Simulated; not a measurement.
**Run report: ZnO, single-point calculation**

- system: ZnO (4 atoms in the cell)
- method: DFT LDA, scalar-relativistic, plane waves, PAW, no spin polarisation

The structure derives from an entry of the Crystallography Open Database.

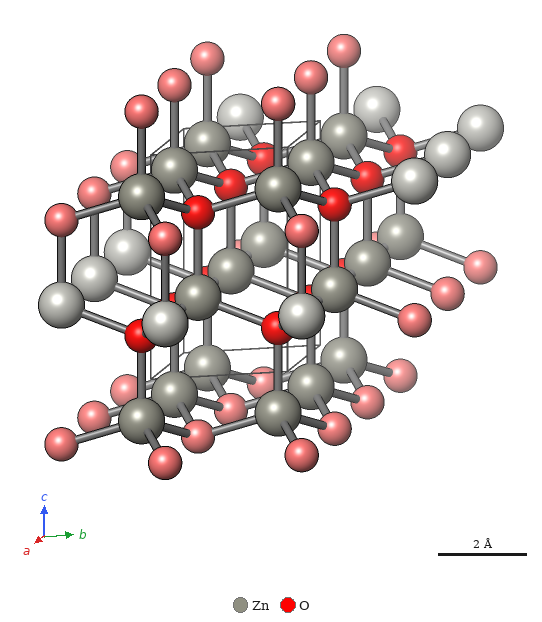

*The structure as given in the input (ball-and-stick view of the cell of the calculation, repeated 3 × 2 × 1, seen slightly off an axis; neighbours outside the cell are drawn fainter).*

Near neighbours in the crystal (not all of them lie inside the picture): Zn has 4 O at 1.97 to 1.98 Å; O has 4 Zn at 1.97 to 1.98 Å.

## Summary

```csv
quantity,value
outcome,converged
space group (tolerance 0.01 Å),P6₃mc (186)
electrons treated,36
free energy,−7603.8835 eV
Fermi energy,7.141 eV
gap on the k-point mesh,0.73 eV
pressure,−7.08 GPa
largest force (length of the vector),0.051 eV/Å
hardware,"1 thread of Intel Xeon (Granite Rapids), 192 GiB of memory available, shared host"
wall time,1 s
peak memory,0.36 GiB
```

## Remarks

The cell is under a tension of 7.1 GPa at this level, so it is not at its equilibrium volume.

## Input file
```yaml
crystal:
  lattice:
    - [3.249308, 0.0, 0.0]
    - [-1.624654, 2.8139832727, 0.0]
    - [0.0, 0.0, 5.205709]
  atoms:
    - { symbol: Zn, position: [0.3333333333, 0.6666666667, 0.5] }
    - { symbol: Zn, position: [0.6666666667, 0.3333333333, 0.0] }
    - { symbol: O, position: [0.6666666667, 0.3333333333, 0.37901] }
    - { symbol: O, position: [0.3333333333, 0.6666666667, 0.87901] }
basis:
  ecutwfc: 420
kpoints:
  mp_grid: { grid: [6, 6, 4] }
hamiltonian:
  xc: lda
scf:
  occupations: { method: gaussian, width: 0.1 }
output:
  forces: true
  stress: true
  eigenvalues: true
```

Run as:
```bash
dft run input.yaml --threads 1 --pin off --max-ram 3072MiB --backend cpu --events-out ev --progress --plain --runs-dir out
```

## Output
```
Engine: dft, x86_64-unknown-linux-gnu
Pseudopotentials: kind: paw
Pseudopotential: Zn, paw, valence charge 12, recommended cutoff 420 eV (normal), Zn.paw
Pseudopotential: O, paw, valence charge 6, recommended cutoff 420 eV (normal), O.paw
Functional definition: SPW92
  exchange = slater_x
  correlation = pw_c
Crystal: 4 atoms, lattice volume = 47.598 Å³
Basis set: ecut = 420 eV, 941 PW (Γ)
Bands: 22, of which v1, the nominal top of the filled ones, is band 18 counted from 1 (17 counted from 0)
Symmetry: 12 space group operations
Space group: P63mc (ITA 186), of the structure as read, at distance tolerance 3.6e-5 Å
k-points: 21 of 144 (time reversal used)
Non-local potential: Zn, projectors of the file, l = 0: 2, l = 1: 2, l = 2: 3, l = 3: 1
Non-local potential: O, projectors of the file, l = 0: 2, l = 1: 2, l = 2: 1
PAW form: soft (Blöchl's): semilocal exchange-correlation on the pseudo side does not see the compensation charge
PAW frozen core: Zn, regenerated for the run's functional, and the local potential with it (the file was generated under x = pbe(κ = 0.804, μ = 0.2195149727645171), c = pbe(β = 0.06672455060314922))
PAW frozen core: O, regenerated for the run's functional, and the local potential with it (the file was generated under x = pbe(κ = 0.804, μ = 0.2195149727645171), c = pbe(β = 0.06672455060314922))
PAW one-centre angular grid: Zn, 590 points (default); XC on 64 Gauss nodes
PAW one-centre angular grid: O, 110 points (default); XC on 64 Gauss nodes
Initial density: superposition of atomic densities (neutral atoms: chi_scale 0, normalization atom), corrected by the library's trained network
Initial wavefunctions: pseudopotential atomic-orbital guess
Functional: x = slater, c = lda
SCF iter   1: F=—  HF=-7603.920187 eV  |F-HF|=—  |Δ(HF+E_count)|=         —  Δρ=1.85e-2  dr2=1.40e-1  ethr=1.77e-3  ⟨swp⟩=5.3  Hψ=1965  notcnv=0
preconditioner: auto → Resta (q_TF=auto, 2.604 Å⁻¹)  ε∞=7.7  [insulator: Δε(μ)=0.553 eV  Ē_g=12.492 eV  σ=0.100 eV  W_gap=1.00  n_scr=22 (ndim 8)  ℏωp=32.3 eV  f_vac=0.035  D(μ)=0.00/eV (n_scr^D=0)  ε∞_Penn≈7.7]
SCF iter   2: F=—  HF=-7603.884629 eV  |F-HF|=—  |Δ(HF+E_count)|=   3.56e-2  Δρ=3.83e-3  dr2=2.63e-3  ethr=3.88e-4  ⟨swp⟩=3.0  Hψ=1077  notcnv=0
SCF iter   3: F=—  HF=-7603.883903 eV  |F-HF|=—  |Δ(HF+E_count)|=   7.27e-4  Δρ=2.05e-3  dr2=1.15e-3  ethr=7.30e-6  ⟨swp⟩=1.1  Hψ=498  notcnv=0
SCF iter   4: F=—  HF=-7603.883538 eV  |F-HF|=—  |Δ(HF+E_count)|=   3.65e-4  Δρ=4.48e-4  dr2=5.32e-5  ethr=3.19e-6  ⟨swp⟩=2.1  Hψ=843  notcnv=0
SCF iter   5: F=—  HF=-7603.883522 eV  |F-HF|=—  |Δ(HF+E_count)|=   1.52e-5  Δρ=1.56e-4  dr2=1.09e-5  ethr=1.48e-7  ⟨swp⟩=2.0  Hψ=798  notcnv=0
SCF iter   6: F=—  HF=-7603.883525 eV  |F-HF|=—  |Δ(HF+E_count)|=   2.69e-6  Δρ=3.32e-5  dr2=6.19e-7  ethr=3.01e-8  ⟨swp⟩=2.6  Hψ=821  notcnv=0
SCF iter   7: F=-7603.883525 eV  HF=-7603.883525 eV  |F-HF|=3.29e-9  |Δ(HF+E_count)|=   1.57e-7  Δρ=9.40e-6  dr2=4.89e-8  ethr=2.78e-10  ⟨swp⟩=4.1  Hψ=1688  notcnv=0
SCF 1 converged in 7 iterations: F = -7603.883525 eV  dr2 = 4.89e-8
  greatest PAW one-centre occupation: 0.987 electrons in one spin orbital (limit 2), on the Zn atom at site 0 (counted from 0), in its partial waves of l = 2
SCF converged after 7 iterations
Free energy (F): -7603.883525 eV
Harris-Foulkes:  -7603.883525 eV  (|F-HF|=3.29e-9)
Internal energy: -7603.883525 eV  (E = F + TS)
E sigma→0 (E₀):  -7603.883525 eV
Fermi energy:    7.141004 eV
--- Per-component energies (eV) ---
  E_band       = 48.736239
  E_kinetic    = 609.305793
  E_local      = -4008.149060  (includes V_loc(G=0)·N_el)
  E_nonlocal   = 1343.942073
  E_hartree    = 1638.644479
  E_xc         = -413.433200
  E_vxc        = -290.322048  (∫ρ·V_xc dr)
  E_paw        = -3814.911342  (= ΣΔE_a)
  E_vpaw       = -883.345306  (= ΣTr[D̂ρ^β])
  E_aug_tail   = 0.004351  (compensation charges beyond the density's cutoff)
  E_ewald      = -2962.594745
  E_core_change = 3.308126  (= ΣΔE_core)
  E_smearing   = -0.000000  (= −TS)
  E_closure    = -0.000000  (closes the sum)
  Σ components = -7603.883525   (vs F -7603.883525, Δ=0.00e0)
--- Forces (eV/Å), atoms counted from 1 ---
  atom   1  Zn    -0.00000000    -0.00000000    -0.05136372
  atom   2  Zn     0.00000000     0.00000000    -0.05136372
  atom   3  O      0.00000000    -0.00000000     0.05133025
  atom   4  O     -0.00000000     0.00000000     0.05133025
  max |Σ_I F_I| component: 6.69e-5 eV/Å
--- Stress (GPa, compression-positive) ---
       -7.643843       0.000000      -0.000000
        0.000000      -7.643843      -0.000000
        0.000000      -0.000000      -5.944360
  P = ⅓ Tr σ = -7.0773 GPa (-70.773 kbar)
--- Band table (eV; the first three rows and the last of 21) ---
  k-point 0: bands = ["-11.0309", "-10.2527", "1.0068", "1.0068", "1.0443", "1.0866", "1.2020", "1.2020", "2.1623", "2.1623", "2.3793", "2.3793", "2.6588", "5.9504", "5.9504", "6.6964", "6.7695", "6.7695", "7.5034", "11.8511", "14.8886", "19.4321"]
  k-point 1: bands = ["-10.9228", "-10.3728", "0.8723", "0.9363", "1.0222", "1.0222", "1.1590", "1.1590", "2.2054", "2.2054", "2.3602", "2.3602", "3.3108", "5.7285", "6.0724", "6.0724", "6.6515", "6.6515", "8.6486", "11.3678", "15.3347", "18.9287"]
  k-point 2: bands = ["-10.6538", "-10.6538", "0.7839", "0.7839", "1.0772", "1.0772", "1.0772", "1.0772", "2.2943", "2.2943", "2.2943", "2.2943", "4.5087", "4.5087", "6.3642", "6.3642", "6.3642", "6.3642", "10.1549", "10.1549", "16.7015", "16.7015"]
  k-point 20: bands = ["-10.1162", "-10.1162", "0.9632", "0.9632", "1.2129", "1.2129", "1.7586", "1.7586", "2.1716", "2.1716", "2.7088", "2.7088", "3.0059", "3.0059", "4.0455", "4.0455", "5.5334", "5.5334", "14.6239", "14.6239", "14.6583", "14.6583"]
```

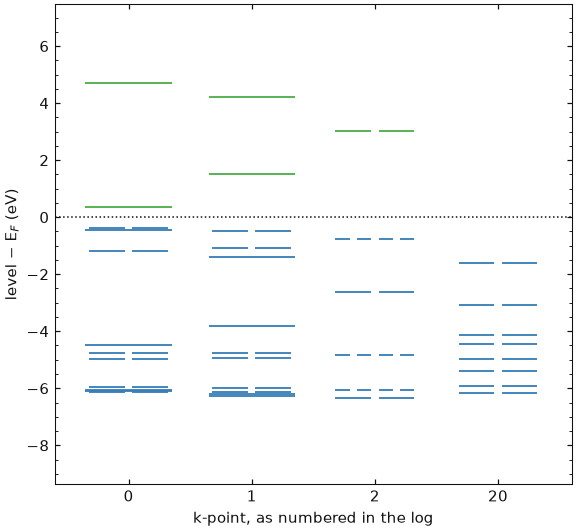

*Kohn–Sham levels near the Fermi level (dotted) at the few k-points that the log prints; levels within 0.02 eV of each other stand side by side.*

Among these points the highest filled and lowest empty levels are 0.73 eV apart, which is the gap on the mesh.
